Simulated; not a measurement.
# InTe seen along its three axes

InTe in the tetragonal space group I4/mcm; a = 8.296 Å and c = 7.081 Å. Cell and atoms were relaxed with PBEsol.

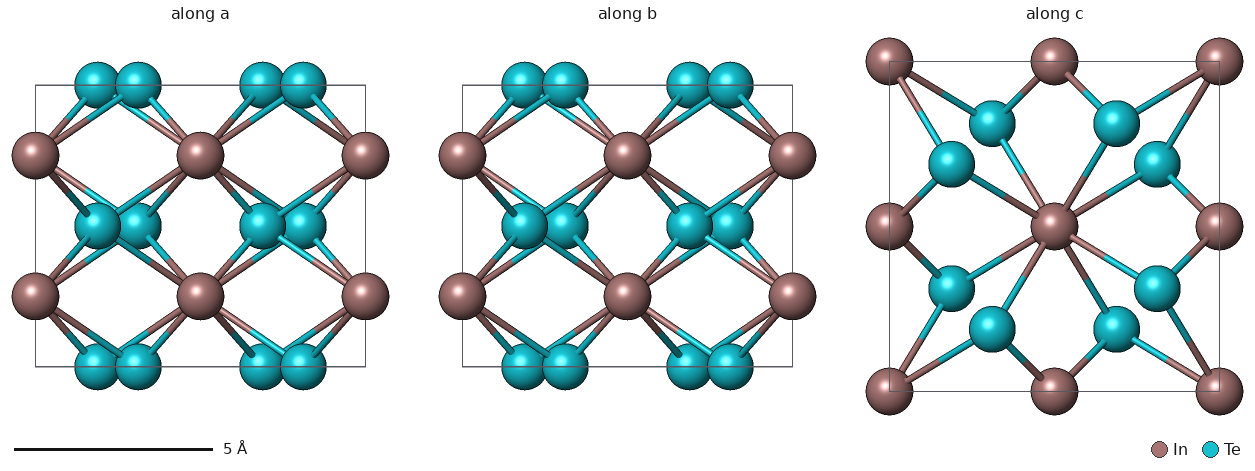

Down c the outline of the cell is a square, 8.30 Å on a side. The other two views show the cell's height c = 7.08 Å.

Atoms that lie behind one another merge in such a view: the 30 balls drawn show at 18 places down a, 18 places down b and 17 places down c.

Cost of the run (cell relaxation, PBEsol, InTe, 8 atoms, k-mesh 8×8×8, cutoff 420 eV): 69 s of wall time on 8 threads of Arm Neoverse V1, shared host.
